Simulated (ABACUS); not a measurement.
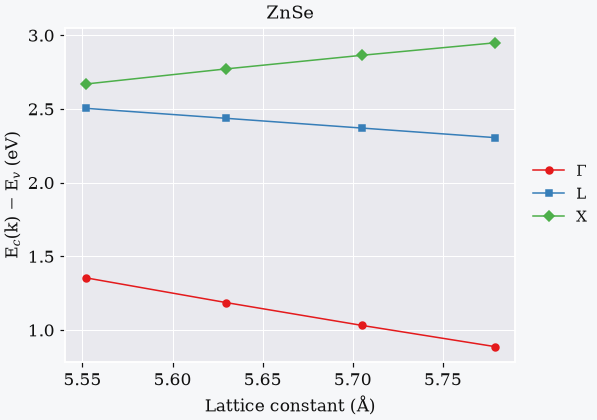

Lowest conduction level at each named k point, counted from the valence-band top at Γ.

System: zincblende ZnSe, space group F-43m (No. 216), 2 atoms in the primitive cell. The cell is scaled uniformly. Level of theory: WC, SSSP 1.3 efficiency PBE, no spin polarisation, no spin-orbit coupling, 6×6×6 k mesh, 748 eV cutoff, Fermi-Dirac smearing of 0.05 eV; code ABACUS 3.10.1.

How does each level move from a = 5.552 Å to a = 5.779 Å?

Γ falls by 0.46 eV, L falls by 0.19 eV and X rises by 0.28 eV.

What are the deformation potentials dE/d ln V?

Straight lines against ln V have slopes of −3.9 eV at Γ, −1.7 eV at L and +2.3 eV at X.

Which of these conduction levels is lowest, and does that change?

The lowest is the one at Γ, over the whole range, so among these points the gap stays direct.

The values:
```csv
cell,Γ (eV),L (eV),X (eV)
a = 5.552 Å,1.35,2.50,2.67
a = 5.630 Å,1.19,2.44,2.77
a = 5.705 Å,1.03,2.37,2.86
a = 5.779 Å,0.89,2.31,2.95
```

The potentials were made for another functional. Spin-orbit coupling is left out, which matters for Se. LDA, GGA and most meta-GGA functionals understate gaps.

Timing: 4 timed runs behind this (WC equation of state; inputs of 2 atoms) needed 21 to 26 s of wall time each, on 4 MPI ranks of Intel Xeon 6975P-C (Granite Rapids). The hosts were shared with other jobs.
